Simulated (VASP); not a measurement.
# LiTaO3: the band gap up a ladder of functionals, part 2 of 4

How does the gap of LiTaO3 depend on the functional? The start is a cell from a database of measured crystal structures.

VASP 6.6.1, plane waves and PAW; the level of theory is named at each step.

Still holding for the runs below: Spin-orbit coupling is off here; with elements this heavy it splits and shifts levels by tenths of an eV or more.

So far, least gap on mesh and path (eV): step 2 (bands, level LDA, k 3×3×3) 3.74.

## 3. Bands with PBE, k 3×3×3

This step: PBE; plane waves and PAW (Li_sv, Ta_pv, O) (VASP 6.6.1).

PBE, the usual starting point, adds the gradient of the density.

File INCAR:

```
SYSTEM = LiTaO3
PREC = Accurate
ENCUT = 650
EDIFF = 1E-06
NELM = 100
ISMEAR = 0
SIGMA = 0.02
LREAL = .FALSE.
ALGO = Normal
GGA = PE
NBANDS = 56
LASPH = .TRUE.
LORBIT = 11
LWAVE = .FALSE.
LCHARG = .FALSE.
KPAR = 2
NCORE = 4
```

File POSCAR:

```
LiTaO3
1.0
    2.5770000000      1.4878316437      4.5943333333
   -2.5770000000      1.4878316437      4.5943333333
    0.0000000000     -2.9756632874      4.5943333333
Li Ta O
2 2 6
Direct
    0.2808000000      0.2808000000      0.2808000000
    0.7808000000      0.7808000000      0.7808000000
    0.0009000000      0.0009000000      0.0009000000
    0.5009000000      0.5009000000      0.5009000000
    0.1192700000      0.3637000000      0.7264300000
    0.7264300000      0.1192700000      0.3637000000
    0.3637000000      0.7264300000      0.1192700000
    0.2264300000      0.8637000000      0.6192700000
    0.8637000000      0.6192700000      0.2264300000
    0.6192700000      0.2264300000      0.8637000000
```

File KPOINTS:

```
Automatic mesh
0
Gamma
3 3 3
0 0 0
```

File KPOINTS_OPT:

```
Line mode
12
Line-mode
Reciprocal
  0.00000000   0.00000000   0.00000000 GAMMA
  0.50000000   0.00000000   0.00000000 L

  0.50000000   0.00000000   0.00000000 L
  0.50000000   0.23658182  -0.23658182 B1

  0.76341818   0.50000000   0.23658182 B
  0.50000000   0.50000000   0.50000000 Z

  0.50000000   0.50000000   0.50000000 Z
  0.00000000   0.00000000   0.00000000 GAMMA

  0.00000000   0.00000000   0.00000000 GAMMA
  0.36829091   0.00000000  -0.36829091 X

  0.63170909   0.36829091   0.00000000 Q
  0.50000000   0.50000000   0.00000000 F

  0.50000000   0.50000000   0.00000000 F
  0.63170909   0.63170909   0.23658182 P1

  0.63170909   0.63170909   0.23658182 P1
  0.50000000   0.50000000   0.50000000 Z

  0.50000000   0.00000000   0.00000000 L
  0.76341818   0.36829091   0.36829091 P
```

PAW data sets: Li_sv, Ta_pv and O (PBE family, release 64).

Launch:

```bash
$ mpirun -np 8 vasp_std
```

What it wrote:

```text
[banner, memory and clock lines left out]
running    8 mpi-ranks, on    1 nodes
 distrk:  each k-point on    4 cores,    2 groups
 distr:  one band on    4 cores,    1 groups

 POSCAR found type information on POSCAR LiTaO
 POSCAR found :  3 types and      10 ions
 LDA part: xc-table for (Slater+PW92), standard interpolation
 POSCAR, INCAR and KPOINTS ok, starting setup
 FFT: planning ... GRIDC
 FFT: planning ... GRID_SOFT
 FFT: planning ... GRID
 WAVECAR not read
 entering main loop
       N       E                     dE             d eps       ncg     rms          rms(c)
DAV:   1     0.614272181587E+03    0.61427E+03   -0.37001E+04   672   0.141E+03
DAV:   2    -0.433353536487E+02   -0.65761E+03   -0.61519E+03   752   0.396E+02
DAV:   3    -0.966072635866E+02   -0.53272E+02   -0.52615E+02   800   0.109E+02
DAV:   4    -0.100990861889E+03   -0.43836E+01   -0.43383E+01  1264   0.166E+01
DAV:   5    -0.101054655911E+03   -0.63794E-01   -0.63792E-01   760   0.255E+00    0.501E+01
DAV:   6    -0.846817916884E+02    0.16373E+02   -0.33769E+01   720   0.362E+01    0.164E+01
DAV:   7    -0.844517160240E+02    0.23008E+00   -0.25513E+00   784   0.779E+00    0.134E+01
DAV:   8    -0.844753845438E+02   -0.23669E-01   -0.10606E+00   792   0.588E+00    0.773E+00
DAV:   9    -0.843543084973E+02    0.12108E+00   -0.18319E-01   752   0.246E+00    0.460E-01
DAV:  10    -0.843525958702E+02    0.17126E-02   -0.48506E-02   808   0.969E-01    0.303E-01
DAV:  11    -0.843516446393E+02    0.95123E-03   -0.42657E-03   768   0.285E-01    0.547E-02
DAV:  12    -0.843517315169E+02   -0.86878E-04   -0.13881E-04   768   0.736E-02    0.485E-02
DAV:  13    -0.843517293927E+02    0.21243E-05   -0.72611E-05   808   0.461E-02    0.113E-02
DAV:  14    -0.843517310267E+02   -0.16340E-05   -0.74235E-06   840   0.177E-02    0.142E-02
DAV:  15    -0.843517307243E+02    0.30243E-06   -0.13887E-06   632   0.825E-03
   1 F= -.84351731E+02 E0= -.84351731E+02  d E =-.105641E-19
 Start KPOINTS_OPT (optional k-point list driver)
k-point batch [1-6\108]
       N       E                     dE             ncg
DAV:   1    -0.324300215715E+03   -0.22162E+04      672
DAV:   2    -0.408260253814E+04   -0.37583E+04      760
DAV:   3    -0.436284295860E+04   -0.28024E+03      816
DAV:   4    -0.438980665297E+04   -0.26964E+02     1288
DAV:   5    -0.439023092376E+04   -0.42427E+00      760
DAV:   6    -0.439023706492E+04   -0.61412E-02      928
DAV:   7    -0.439023725045E+04   -0.18553E-03      760
DAV:   8    -0.439023725959E+04   -0.91413E-05      728
DAV:   9    -0.439023726020E+04   -0.60998E-06      592
[...]
k-point batch [103-108\108]
       N       E                     dE             ncg
DAV:   1    -0.223833539964E+03   -0.11187E+05      672
DAV:   2    -0.409098280909E+04   -0.38671E+04      760
DAV:   3    -0.438152543679E+04   -0.29054E+03      808
DAV:   4    -0.440932588003E+04   -0.27800E+02     1248
DAV:   5    -0.440976850321E+04   -0.44262E+00      776
DAV:   6    -0.440977443137E+04   -0.59282E-02      936
DAV:   7    -0.440977457071E+04   -0.13935E-03      816
DAV:   8    -0.440977457584E+04   -0.51233E-05      672
DAV:   9    -0.440977457611E+04   -0.27420E-06      616
```

It took 35 s on 8 MPI ranks of Intel Xeon 6975P-C (Granite Rapids), shared host; peak memory 1.7 GiB.

Parts of OUTCAR (step 3):

```text
 Found      6 irreducible k-points:

   NELECT =      64.0000    total number of electrons

 E-fermi :   1.8709

 k-point     1 :       0.0000    0.0000    0.0000
  band No.  band energies     occupation
    ...
     28       1.2724      2.00000
     29       1.2724      2.00000
     30       1.3961      2.00000
     31       1.7462      2.00000
     32       1.7462      2.00000
     33       5.6371      0.00000
     34       5.6371      0.00000
     35       5.9838      0.00000
     36       7.6763      0.00000
     37       7.6763      0.00000
    ...

 k-point     2 :       0.3333    0.0000   -0.0000
  band No.  band energies     occupation
    ...
     28       1.2911      2.00000
     29       1.3376      2.00000
     30       1.4302      2.00000
     31       1.5569      2.00000
     32       1.6613      2.00000
     33       6.0547      0.00000
     34       6.1897      0.00000
     35       6.6317      0.00000
     36       7.3505      0.00000
     37       7.6651      0.00000
    ...

  Total        3.7086405      3.7086405      3.6517396     -0.0000000      0.0000000      0.0000000
  in kB       56.2190315     56.2190315     55.3564737     -0.0000000      0.0000000      0.0000000
  external PRESSURE =      55.9315122 kB  Pullay stress =       0.0000000 kB

 POSITION                                       TOTAL-FORCE (eV/Angst)
 -----------------------------------------------------------------------------------
      0.00000      0.00000      3.87027        -0.000000      0.000000      0.048657
      0.00000      0.00000     10.76177        -0.000000      0.000000      0.048657
      0.00000      0.00000      0.01240        -0.000000      0.000000     -0.238640
      0.00000      0.00000      6.90390        -0.000000      0.000000     -0.238640
     -0.62990     -1.44303      5.55639        -0.235733      0.145720      0.063328
      1.56465      0.17601      5.55639        -0.008331     -0.277011      0.063328
     -0.93476      1.26702      5.55639         0.244064      0.131291      0.063328
     -1.64224     -0.22081      7.85355        -0.244064      0.131291      0.063328
      0.62990      1.53263      7.85355         0.235733      0.145720      0.063328
      1.01235     -1.31182      7.85355         0.008331     -0.277011      0.063328
 -----------------------------------------------------------------------------------
    total drift:                               -0.000000      0.000000      0.000245

  FREE ENERGIE OF THE ION-ELECTRON SYSTEM (eV)
  ---------------------------------------------------
  free  energy   TOTEN  =       -84.3517307243 eV

  energy  without entropy=      -84.3517307243  energy(sigma->0) =      -84.35173072

 total charge
# of ion       s       p       d       tot
------------------------------------------
    1        2.015   0.047   0.000   2.062
    2        2.015   0.047   0.000   2.062
    3        0.362   6.363   2.114   8.839
    4        0.362   6.363   2.114   8.839
    5        1.561   3.540   0.000   5.101
    6        1.561   3.540   0.000   5.101
    7        1.561   3.540   0.000   5.101
    8        1.561   3.540   0.000   5.101
    9        1.561   3.540   0.000   5.101
   10        1.561   3.540   0.000   5.101
--------------------------------------------------
tot         14.119  34.058   4.228  52.405

[... 9 parts as in an earlier step ...]

[... 5 further parts left out ...]
```

At this level the cell is under a pressure of 5.6 GPa, so at these settings it is away from equilibrium.

This step gave:

| Property | Result |
| --- | --- |
| SCF cycles | 15 |
| free energy (TOTEN) | -84.3517 eV |
| Fermi energy | 1.871 eV |
| pressure | 5.593 GPa |
| least gap on mesh and path | 3.871 eV |
| least direct gap on mesh and path | 3.891 eV |

Electronic bands along the path, in eV, zero at the valence-band top; v1 is the highest filled band, c1 the lowest empty one:

```
    point     v4     v3     v2     v1    c1    c2    c3    c4
        Γ  -0.49  -0.37  -0.02  -0.02  3.87  3.87  4.22  5.91
        L  -0.35  -0.35  -0.25  -0.25  4.65  4.65  5.33  5.33
       B1  -0.69  -0.69  -0.31  -0.31  4.43  4.43  5.27  5.27
jump to B  -0.69  -0.69  -0.31  -0.31  4.43  4.43  5.27  5.27
        Z  -0.30  -0.30  -0.30  -0.30  5.23  5.23  5.52  5.52
        Γ  -0.49  -0.37  -0.02  -0.02  3.87  3.87  4.22  5.91
        X  -0.83  -0.52  -0.44  -0.15  4.06  4.60  5.25  5.31
jump to Q  -0.83  -0.52  -0.44  -0.15  4.06  4.60  5.25  5.31
        F  -0.87  -0.58  -0.44  -0.26  3.93  4.57  5.17  5.25
       P1  -0.80  -0.78  -0.51  -0.17  4.34  4.62  5.20  5.39
        Z  -0.30  -0.30  -0.30  -0.30  5.23  5.23  5.52  5.52
jump to L  -0.35  -0.35  -0.25  -0.25  4.65  4.65  5.33  5.33
        P  -0.80  -0.78  -0.51  -0.17  4.34  4.62  5.20  5.39
```

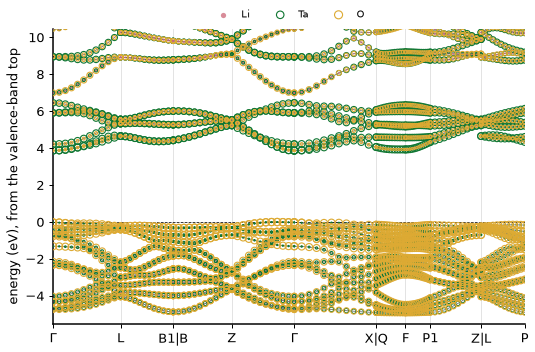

Electronic bands along the path; dots are coloured as in the legend, and their area grows with the weight.

Force by atom:

```csv
atom,x (eV/Å),y (eV/Å),z (eV/Å),size
Li1,0.000,0.000,0.049,0.049
Li2,0.000,0.000,0.049,0.049
Ta3,0.000,0.000,-0.239,0.239
Ta4,0.000,0.000,-0.239,0.239
O5,-0.236,0.146,0.063,0.284
O6,-0.008,-0.277,0.063,0.284
O7,0.244,0.131,0.063,0.284
O8,-0.244,0.131,0.063,0.284
O9,0.236,0.146,0.063,0.284
O10,0.008,-0.277,0.063,0.284
```

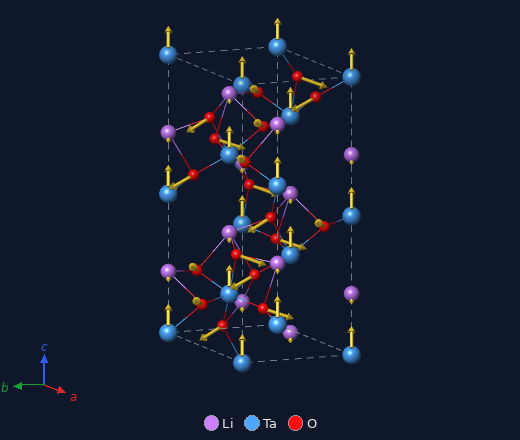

Force as arrows, the longest 0.284 eV/Å. Bonds to atoms that aren't drawn are left out. Some periodic images of atoms are drawn too.

The gap is 3.87 eV, indirect. The direct gap lies only 0.020 eV higher. Against LDA that is +0.13 eV; the cost is about the same.

## 4. Bands with TB-mBJ, k 3×3×3

This step: TB-mBJ; plane waves and PAW (Li_sv, Ta_pv, O) (VASP 6.6.1).

TB-mBJ is a local potential fitted to gaps: it costs far less than a hybrid but gives no energy.

Changes to INCAR since step 3:

```diff
@@ -4,3 +4,3 @@
 EDIFF = 1E-06
-NELM = 100
+NELM = 150
 ISMEAR = 0
@@ -9,5 +9,5 @@
 ALGO = Normal
-GGA = PE
+METAGGA = MBJ
+LASPH = .TRUE.
 NBANDS = 56
-LASPH = .TRUE.
 LORBIT = 11
```

POSCAR is that of step 3.

KPOINTS is that of step 3.

KPOINTS_OPT is that of step 3.

Launch:

```bash
$ mpirun -np 8 vasp_std
```

What it wrote:

```text
[banner, memory and clock lines left out]
running    8 mpi-ranks, on    1 nodes
[...]
[... a notice as in an earlier step ...]

 LDA part: xc-table for (None), standard interpolation
 POSCAR, INCAR and KPOINTS ok, starting setup
[...]
entering main loop
       N       E                     dE             d eps       ncg     rms          rms(c)
DAV:   1     0.231151542443E+04    0.23115E+04   -0.36817E+04   672   0.141E+03
DAV:   2     0.165667315037E+04   -0.65484E+03   -0.61218E+03   752   0.394E+02
DAV:   3     0.160286332443E+04   -0.53810E+02   -0.53160E+02   800   0.109E+02
DAV:   4     0.159857980237E+04   -0.42835E+01   -0.42364E+01  1288   0.168E+01
[...]
DAV:  57     0.162117717068E+04   -0.18715E-05   -0.40640E-12   360   0.535E-06    0.217E-06
DAV:  58     0.162117716906E+04   -0.16199E-05    0.32458E-12   360   0.378E-06    0.522E-07
DAV:  59     0.162117716934E+04    0.28276E-06    0.11136E-12   360   0.239E-06
   1 F= 0.16211772E+04 E0= 0.16211772E+04  d E =-.112336E-39
 Start KPOINTS_OPT (optional k-point list driver)
k-point batch [1-6\108]
       N       E                     dE             ncg
DAV:   1     0.102514518653E+03   -0.17894E+04      672
DAV:   2    -0.381650600149E+04   -0.39190E+04      760
DAV:   3    -0.413648785917E+04   -0.31998E+03      936
DAV:   4    -0.415534917717E+04   -0.18861E+02     1000
DAV:   5    -0.415726774658E+04   -0.19186E+01      848
DAV:   6    -0.415727283850E+04   -0.50919E-02      872
DAV:   7    -0.415727289589E+04   -0.57391E-04      800
DAV:   8    -0.415727289773E+04   -0.18432E-05      720
DAV:   9    -0.415727289783E+04   -0.10313E-06      552
[...]
k-point batch [103-108\108]
       N       E                     dE             ncg
DAV:   1     0.188655348159E+03   -0.10774E+05      672
DAV:   2    -0.382547773943E+04   -0.40141E+04      768
DAV:   3    -0.415161118409E+04   -0.32613E+03      912
DAV:   4    -0.417042971277E+04   -0.18819E+02     1000
DAV:   5    -0.417220780744E+04   -0.17781E+01      856
DAV:   6    -0.417221185644E+04   -0.40490E-02      912
DAV:   7    -0.417221190106E+04   -0.44626E-04      784
DAV:   8    -0.417221190242E+04   -0.13545E-05      688
DAV:   9    -0.417221190250E+04   -0.80367E-07      560
```

It took 59 s on 8 MPI ranks; peak memory 1.8 GiB; 7.7 min of CPU time.

Parts of OUTCAR (step 4):

```text
  Total      -82.0134956    -82.0134956    -80.7924746      0.0000000      0.0000000      0.0000000
  in kB    -1243.2370492  -1243.2370492  -1224.7276735      0.0000000      0.0000000      0.0000000
  external PRESSURE =   -1237.0672573 kB  Pullay stress =       0.0000000 kB

 POSITION                                       TOTAL-FORCE (eV/Angst)
 -----------------------------------------------------------------------------------
      0.00000      0.00000      3.87027         0.000000      0.000000     -0.127908
      0.00000      0.00000     10.76177         0.000000      0.000000     -0.127908
      0.00000      0.00000      0.01240         0.000000      0.000000     -1.881455
      0.00000      0.00000      6.90390         0.000000      0.000000     -1.881455
     -0.62990     -1.44303      5.55639        -0.729083      0.827464      0.669788
      1.56465      0.17601      5.55639        -0.352063     -1.045136      0.669788
     -0.93476      1.26702      5.55639         1.081146      0.217673      0.669788
     -1.64224     -0.22081      7.85355        -1.081146      0.217673      0.669788
      0.62990      1.53263      7.85355         0.729083      0.827464      0.669788
      1.01235     -1.31182      7.85355         0.352063     -1.045136      0.669788
 -----------------------------------------------------------------------------------
    total drift:                               -0.000000      0.000000     -2.164883

  FREE ENERGIE OF THE ION-ELECTRON SYSTEM (eV)
  ---------------------------------------------------
  free  energy   TOTEN  =      1621.1771693419 eV

  energy  without entropy=     1621.1771693419  energy(sigma->0) =     1621.17716934

[... 2 parts as in an earlier step ...]

[... 1 further part left out ...]
[key lines of the parts left out:]
E-fermi :   2.7700
```

This functional is a potential without an energy, so its energies, forces and stress mean nothing and are not read. The PAW data sets were made with PBE, which is usual practice but a small mismatch for other functionals.

The electronic bands at the labelled points (eV, zero at the valence-band top; v1 is the highest filled band, c1 the lowest empty one):

```
    point     v4     v3     v2     v1    c1    c2    c3    c4
        Γ  -0.47  -0.36  -0.02  -0.02  5.16  5.16  5.47  6.89
        L  -0.29  -0.29  -0.19  -0.19  5.86  5.86  6.49  6.49
       B1  -0.65  -0.65  -0.24  -0.24  5.63  5.63  6.42  6.42
jump to B  -0.65  -0.65  -0.24  -0.24  5.63  5.63  6.42  6.42
        Z  -0.25  -0.25  -0.25  -0.25  6.47  6.47  6.63  6.63
        Γ  -0.47  -0.36  -0.02  -0.02  5.16  5.16  5.47  6.89
        X  -0.73  -0.44  -0.40  -0.10  5.31  5.81  6.40  6.45
jump to Q  -0.73  -0.44  -0.40  -0.10  5.31  5.81  6.40  6.45
        F  -0.86  -0.53  -0.46  -0.17  5.20  5.78  6.25  6.38
       P1  -0.72  -0.64  -0.48  -0.11  5.56  5.80  6.35  6.51
        Z  -0.25  -0.25  -0.25  -0.25  6.47  6.47  6.63  6.63
jump to L  -0.29  -0.29  -0.19  -0.19  5.86  5.86  6.49  6.49
        P  -0.72  -0.64  -0.48  -0.11  5.56  5.80  6.35  6.51
```

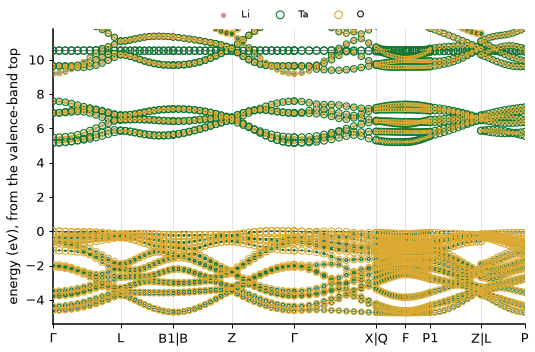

Electronic bands along the path; dots are coloured as in the legend, and their area grows with the weight.

The gap is 5.16 eV, indirect. The direct gap lies only 0.016 eV higher. Against LDA that is +1.42 eV; this run took 1.7 times the core time.

[end of part 2 of 4]

[Lines on the potential files, build, host, timing and source positions are cut from VASP's logs without a mark.]

[Logs are printed without paths, hosts, clocks, repeated set-up lines and the standing remarks that a program may print on its own settings, such as how far it seeks lower states.]

[Hosts, paths, dates, database ids (printed as entryN), source tags and the programs' standing remarks are cut or masked in the printed files.]

[A measured line is paired with the nearest computed mode of its activity, which favours agreement.]

[In band tables of VASP the shares of atoms and orbitals are scaled to a sum of 1 inside the atoms' spheres.]
